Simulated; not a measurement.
# Run report: Na$_{3}$Bi, single-point calculation

- system: Na$_{3}$Bi (P6₃/mmc, 8 atoms in the cell)
- method: DFT, PBE, plane waves, PAW, no spin polarisation

The structure derives from an entry of the Crystallography Open Database. Figures and captions count atoms from 1; the log counts them from 0 in places.

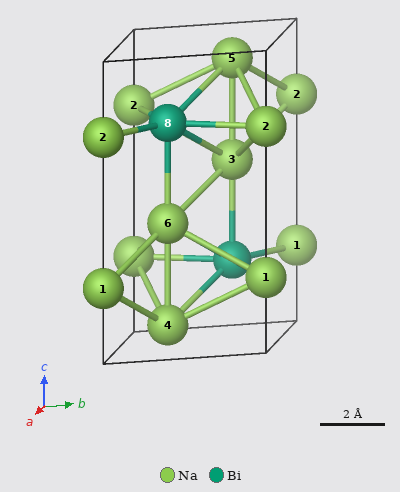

*The structure (ball-and-stick view of the cell of the calculation, seen slightly off an axis; atoms are numbered from 1 in the order of the input).*

Near neighbours in the crystal (not all of them lie inside the picture): Na has 3 Bi at 3.16 Å and 6 Na at 3.56 Å; Na has 4 Bi at 3.24 to 3.56 Å and 7 Na at 3.28 to 3.56 Å; Bi has 11 Na at 3.16 to 3.56 Å.

### Results in brief

```tsv
quantity	value
outcome	converged
space group (tolerance 0.01 Å)	P6₃/mmc (194)
electrons treated	84
free energy	−33707.5083 eV
Fermi energy	4.264 eV
gap on the k-point mesh	none (metallic)
pressure	0.01 GPa
largest force (length of the vector)	under 0.001 eV/Å
hardware	2 threads of Intel Xeon @ 2.50GHz (Skylake/Cascade Lake), 192 GiB of memory available, shared host
wall time	84 s (CPU time 2.7 min)
peak memory	0.79 GiB
```

### Remarks

These settings are looser than, or depart from, a standard set-up, so the numbers are not reference values for this system. Results for this metal are sensitive to the k-point mesh. The program warns: the cutoff is below the recommended one. Spin–orbit coupling is left out, which matters for Bi.

### Input file
```yaml
crystal:
  lattice:
    - [5.4794603008, 0.0, 0.0]
    - [-2.7397301504, 4.7453518195, 0.0]
    - [0.0, 0.0, 9.7574445725]
  atoms:
    - { symbol: Na, position: [0.0, 0.0, 0.25] }
    - { symbol: Na, position: [0.0, 0.0, 0.75] }
    - { symbol: Na, position: [0.3333333333, 0.6666666667, 0.5821372502] }
    - { symbol: Na, position: [0.6666666667, 0.3333333333, 0.0821372502] }
    - { symbol: Na, position: [0.3333333333, 0.6666666667, 0.9178627498] }
    - { symbol: Na, position: [0.6666666667, 0.3333333333, 0.4178627498] }
    - { symbol: Bi, position: [0.3333333333, 0.6666666667, 0.25] }
    - { symbol: Bi, position: [0.6666666667, 0.3333333333, 0.75] }
basis:
  ecutwfc: 240.0
kpoints:
  mp_grid: { grid: [9, 9, 4] }
  band_path:
    path:
      - [[0.0, 0.0, 0.0], [0.5, 0.0, 0.0], [0.33333333, 0.33333333, 0.0], [0.0, 0.0, 0.0], [0.0, 0.0, 0.5], [0.5, 0.0, 0.5], [0.33333333, 0.33333333, 0.5], [0.0, 0.0, 0.5]]
      - [[0.5, 0.0, 0.5], [0.5, 0.0, 0.0]]
      - [[0.33333333, 0.33333333, 0.5], [0.33333333, 0.33333333, 0.0]]
    npoints: 14
hamiltonian:
  xc: pbe
scf:
  occupations: { method: fermi_dirac, width: 0.15 }
  n_extra_bands: 20
output:
  forces: true
  stress: true
  eigenvalues: true
  populations: true
  dos: { projected: true, de: 0.02, nscf_kmesh: { grid: [14, 14, 6] } }
  bader: true
  write_density: true
  write_potential: true
  elf: true
  volumetric_format: npy
```

Run as:
```bash
dft run input.yaml --threads 2 --pin off --max-ram 5120MiB --backend cpu --events-out ev --progress --plain --runs-dir out
```

### Log
```
Warning: basis.ecutwfc = 240 eV is below the records' recommended 420 eV, and the density's cutoff is lower with it unless basis.ecutrho_ratio is high enough to keep the records' density cutoff: compare with a run at a higher cutoff
scf.n_extra_bands = 20 over 42 filled bands (N_el = 84.0): the run solves 62 bands
Engine: dft, x86_64-unknown-linux-gnu
Pseudopotentials: kind: paw
Pseudopotential: Na, paw, valence charge 9, recommended cutoff 420 eV (normal), Na.paw
Pseudopotential: Bi, paw, valence charge 15, recommended cutoff 420 eV (normal), Bi.paw
Functional definition: PBE
  parameter kappa = 0.804
  parameter beta = 0.06672455060314922
  exchange = pbe_x(kappa = kappa, mu = beta*pi^2/3)
  correlation = pbe_c(beta = beta)
Crystal: 8 atoms, lattice volume = 253.713 Å³
Basis set: ecut = 240 eV, 2101 PW (Γ), exchange–correlation on 60×60×100 points (8 copies of the dense FFT grid, shifted against one another)
Bands: 62, of which v1, the nominal top of the filled ones, is band 42 counted from 1 (41 counted from 0)
Symmetry: 24 space group operations
Space group: P63/mmc (ITA 194), of the structure as read, at distance tolerance 6.3e-5 Å
k-points: 36 of 324
Non-local potential: Na, projectors of the file, l = 0: 3, l = 1: 2, l = 2: 1
Non-local potential: Bi, projectors of the file, l = 0: 2, l = 1: 2, l = 2: 2, l = 3: 2
PAW form: soft (Blöchl's): semilocal exchange-correlation on the pseudo side does not see the compensation charge
PAW one-centre angular grid: Na, 110 points (default); XC on 64 Gauss nodes
PAW one-centre angular grid: Bi, 590 points (default); XC on 64 Gauss nodes
Initial density: superposition of atomic densities (neutral atoms: chi_scale 0, normalization atom), corrected by the library's trained network
Initial wavefunctions: pseudopotential atomic-orbital guess
Functional: x = pbe(κ = 0.804, μ = 0.2195149727645171), c = pbe(β = 0.06672455060314922)
SCF iter   1: F=—  HF=-33707.643036 eV  |F-HF|=—  |Δ(HF+E_count)|=         —  Δρ=1.62e-2  dr2=2.24e-1  ethr=1.77e-3  ⟨swp⟩=9.9  Hψ=11901  notcnv=0  defer=94
preconditioner: auto → Resta (q_TF=auto, 2.269 Å⁻¹)  ε∞=2.2  [insulator: Δε(μ)=0.509 eV  Ē_g=8.647 eV  σ=0.150 eV  W_gap=0.60  n_scr=36 (ndim 8)  ℏωp=9.3 eV  f_vac=0.070  D(μ)=0.30/eV (n_scr^D=0)  ε∞_Penn≈2.2]
SCF iter   2: F=—  HF=-33707.507332 eV  |F-HF|=—  |Δ(HF+E_count)|=   1.36e-1  Δρ=5.59e-3  dr2=2.22e-2  ethr=2.67e-4  ⟨swp⟩=2.0  Hψ=3888  notcnv=0  defer=103
SCF iter   3: F=—  HF=-33707.507520 eV  |F-HF|=—  |Δ(HF+E_count)|=   1.88e-4  Δρ=1.50e-3  dr2=2.37e-3  ethr=2.64e-5  ⟨swp⟩=2.0  Hψ=3255  notcnv=0  defer=103
SCF iter   4: F=—  HF=-33707.508130 eV  |F-HF|=—  |Δ(HF+E_count)|=   6.10e-4  Δρ=7.79e-5  dr2=4.03e-5  ethr=2.83e-6  ⟨swp⟩=2.0  Hψ=2309  notcnv=0  defer=103
SCF iter   5: F=—  HF=-33707.508257 eV  |F-HF|=—  |Δ(HF+E_count)|=   1.27e-4  Δρ=4.29e-5  dr2=9.69e-6  ethr=4.79e-8  ⟨swp⟩=2.0  Hψ=3368  notcnv=0  defer=103
SCF iter   6: F=—  HF=-33707.508256 eV  |F-HF|=—  |Δ(HF+E_count)|=   1.06e-6  Δρ=1.32e-5  dr2=1.07e-6  ethr=1.15e-8  ⟨swp⟩=2.0  Hψ=2669  notcnv=0  defer=103
SCF iter   7: F=-33707.508256 eV  HF=-33707.508256 eV  |F-HF|=6.82e-9  |Δ(HF+E_count)|=   5.40e-7  Δρ=2.79e-6  dr2=2.58e-8  ethr=1.19e-10  ⟨swp⟩=14.2  Hψ=14461  notcnv=0
SCF 1 converged in 7 iterations: F = -33707.508256 eV  dr2 = 2.58e-8
  greatest PAW one-centre occupation: 1.027 electrons in one spin orbital (limit 2), on the Na atom at site 1 (counted from 0), in its partial waves of l = 1
```

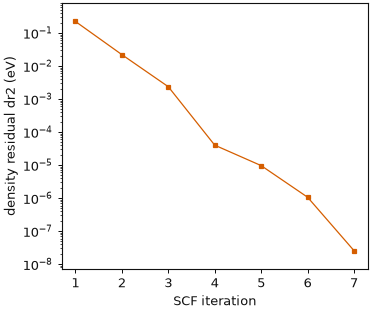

*Convergence of the self-consistent field: density residual dr2 against the SCF iteration.*

The residual falls at every step.

```
NSCF: frozen V_eff on 129 k-points
NSCF: frozen V_eff on 96 k-points
SCF converged after 7 iterations
Free energy (F): -33707.508256 eV
Harris-Foulkes:  -33707.508256 eV  (|F-HF|=6.82e-9)
Internal energy: -33707.475564 eV  (E = F + TS)
E sigma→0 (E₀):  -33707.491910 eV
Entropy (-TS):   -0.032693 eV (-4.087 meV/atom)
Fermi energy:    4.264099 eV
--- Per-component energies (eV) ---
  E_band       = -1670.607761
  E_kinetic    = 1372.802975
  E_local      = -11751.933430  (includes V_loc(G=0)·N_el)
  E_nonlocal   = 1766.069309
  E_hartree    = 4179.566463
  E_xc         = -542.334898
  E_vxc        = -596.977737  (∫ρ·V_xc dr)
  E_paw        = -22903.668347  (= ΣΔE_a)
  E_vpaw       = -819.677969  (= ΣTr[D̂ρ^β])
  E_aug_tail   = -0.028515  (compensation charges beyond the density's cutoff)
  E_ewald      = -5827.949120
  E_smearing   = -0.032693  (= −TS)
  E_closure    = 0.000000  (closes the sum)
  Σ components = -33707.508256   (vs F -33707.508256, Δ=0.00e0)
--- Forces (eV/Å), atoms counted from 1 ---
  atom   1  Na     0.00000000    -0.00000000     0.00000000
  atom   2  Na     0.00000000     0.00000000     0.00000000
  atom   3  Na     0.00000000    -0.00000000     0.00005366
  atom   4  Na     0.00000000     0.00000000     0.00005366
  atom   5  Na    -0.00000000    -0.00000000    -0.00005366
  atom   6  Na    -0.00000000     0.00000000    -0.00005366
  atom   7  Bi     0.00000000     0.00000000     0.00000000
  atom   8  Bi    -0.00000000     0.00000000     0.00000000
  max |Σ_I F_I| component: 1.06e-17 eV/Å
--- Stress (GPa, compression-positive) ---
        0.004324       0.000000       0.000000
        0.000000       0.004324       0.000000
        0.000000       0.000000       0.009695
  P = ⅓ Tr σ = 0.0061 GPa (0.061 kbar)
--- Band table (eV; the first three rows and the last of 36) ---
  k-point 0: bands = ["-48.8192", "-48.8185", "-48.8166", "-48.8149", "-48.6123", "-48.6103", "-20.7043", "-20.6904", "-20.6692", "-20.6692", "-20.6670", "-20.6670", "-20.6664", "-20.6664", "-20.6618", "-20.6618", "-20.6528", "-20.6480", "-20.5243", "-20.4937", "-20.4482", "-20.4482", "-20.4454", "-20.4454", "-17.6931", "-17.6842", "-17.6731", "-17.6731", "-17.6688", "-17.6688", "-17.6558", "-17.6558", "-17.6475", "-17.6475", "-5.7860", "-5.6683", "1.5327", "3.5345", "3.5919", "3.6846", "3.6846", "3.8571", "3.8571", "5.0948", "7.2657", "7.4337", "7.4337", "7.8916", "7.9785", "7.9785", "8.6029", "8.6029", "8.9424", "8.9424", "9.0153", "9.5875", "9.8795", "11.5261", "11.5261", "11.8081", "12.0022", "12.5038"]
  k-point 1: bands = ["-48.8199", "-48.8188", "-48.8166", "-48.8162", "-48.6125", "-48.6113", "-20.7032", "-20.6995", "-20.6789", "-20.6789", "-20.6741", "-20.6741", "-20.6736", "-20.6736", "-20.6637", "-20.6637", "-20.6489", "-20.6449", "-20.5106", "-20.5048", "-20.4599", "-20.4599", "-20.4464", "-20.4464", "-17.6939", "-17.6939", "-17.6842", "-17.6795", "-17.6795", "-17.6673", "-17.6673", "-17.6661", "-17.6546", "-17.6546", "-5.7694", "-5.6861", "1.6806", "2.7625", "3.7031", "3.7031", "3.8271", "3.8271", "4.3645", "5.0852", "7.1792", "7.4209", "7.4209", "7.6096", "7.7561", "7.7561", "8.8951", "8.8951", "9.1346", "9.3781", "9.3781", "9.9837", "10.1287", "10.6409", "10.6409", "10.6960", "11.3981", "11.3981"]
  k-point 2: bands = ["-48.8195", "-48.8195", "-48.8173", "-48.8173", "-48.6124", "-48.6124", "-20.7075", "-20.7075", "-20.6829", "-20.6829", "-20.6829", "-20.6829", "-20.6681", "-20.6681", "-20.6681", "-20.6681", "-20.6511", "-20.6511", "-20.5144", "-20.5144", "-20.4561", "-20.4561", "-20.4561", "-20.4561", "-17.6925", "-17.6925", "-17.6899", "-17.6899", "-17.6899", "-17.6899", "-17.6654", "-17.6654", "-17.6654", "-17.6654", "-5.7284", "-5.7284", "2.1056", "2.1056", "3.7629", "3.7629", "3.7629", "3.7629", "4.9161", "4.9161", "7.2204", "7.2204", "7.5049", "7.5049", "7.5049", "7.5049", "9.6228", "9.6228", "9.6285", "9.6285", "9.6285", "9.6285", "10.2682", "10.2682", "10.2682", "10.2682", "10.5394", "10.5394"]
  k-point 35: bands = ["-48.8201", "-48.8201", "-48.8187", "-48.8187", "-48.6134", "-48.6134", "-20.7014", "-20.7014", "-20.6932", "-20.6932", "-20.6897", "-20.6897", "-20.6855", "-20.6855", "-20.6837", "-20.6837", "-20.6581", "-20.6581", "-20.5141", "-20.5141", "-20.4685", "-20.4685", "-20.4682", "-20.4682", "-17.7055", "-17.7055", "-17.6968", "-17.6968", "-17.6923", "-17.6923", "-17.6872", "-17.6872", "-17.6867", "-17.6867", "-5.5769", "-5.5769", "1.9735", "1.9735", "2.2509", "2.2509", "3.3137", "3.3137", "5.8120", "5.8120", "6.0938", "6.0938", "8.1607", "8.1607", "8.7755", "8.7755", "8.8217", "8.8217", "9.7870", "9.7870", "11.0548", "11.0548", "11.7134", "11.7134", "12.5798", "12.5798", "12.8126", "12.8126"]
--- Löwdin populations: 8 sites ---
  site symbol       q [e]
     0     Na      8.4942
     1     Na      8.4942
     2     Na      8.5033
     3     Na      8.5033
     4     Na      8.5033
     5     Na      8.5033
     6     Bi     16.3676
     7     Bi     16.3676
  spilling = 0.003136 (of n_electrons = 84.000000)
--- Bader charges: 8 sites ---
  site symbol  charge [e]  shift [e]
     0     Na      0.7308     0.0001
     1     Na      0.7308     0.0001
     2     Na      0.7279     0.0000
     3     Na      0.7278     0.0000
     4     Na      0.7278     0.0000
     5     Na      0.7279     0.0000
     6     Bi     -2.1865     0.0000
     7     Bi     -2.1865     0.0000
  estimated error of the sums over rays = 2.7e-4 e
```
